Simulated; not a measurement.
# Neighbours in LaB₆, shell by shell

LaB₆ in the cubic space group Pm3̄m, a = 4.123 Å. Cell and atoms were relaxed with PBE with D3(BJ) dispersion.

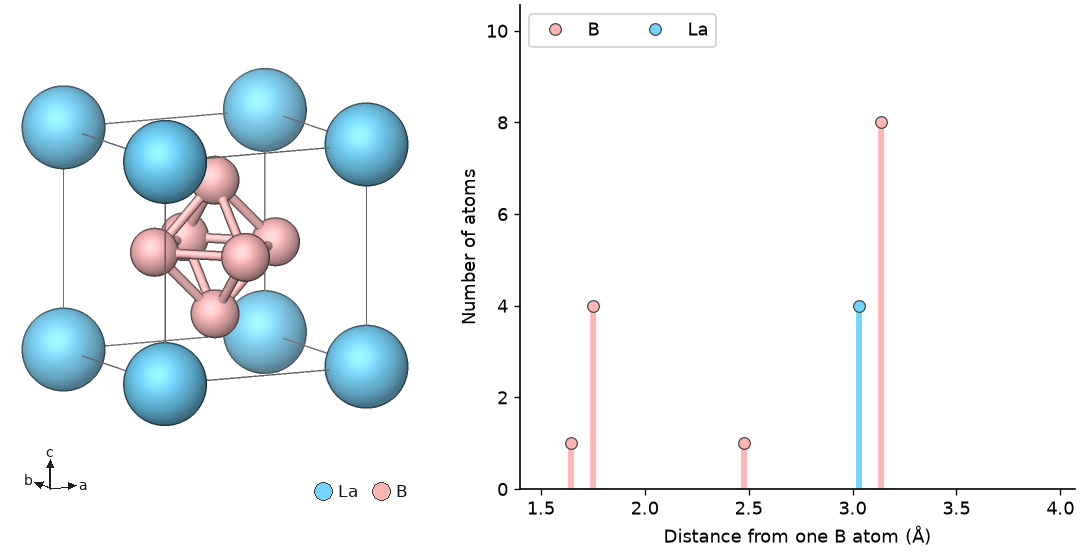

Counting outward from one B, the atoms come in shells: 1 B at 1.65 Å, 4 B at 1.75 Å, 1 B at 2.48 Å and 4 La at 3.03 Å. A pair distribution function has its peaks at these distances, each broadened by the atoms' motion. The nearest atoms are B themselves.

```
distance (Å)  element  atoms
       1.645        B      1
       1.752        B      4
       2.478        B      1
       3.029       La      4
       3.139        B      8
```

The run (cell relaxation, PBE-D3(BJ), LaB6, 7 atoms, k-mesh 8×8×8, cutoff 420 eV) took 5.2 s on 4 threads of Intel Xeon Platinum 8375C at 2.90GHz (Ice Lake), shared host.
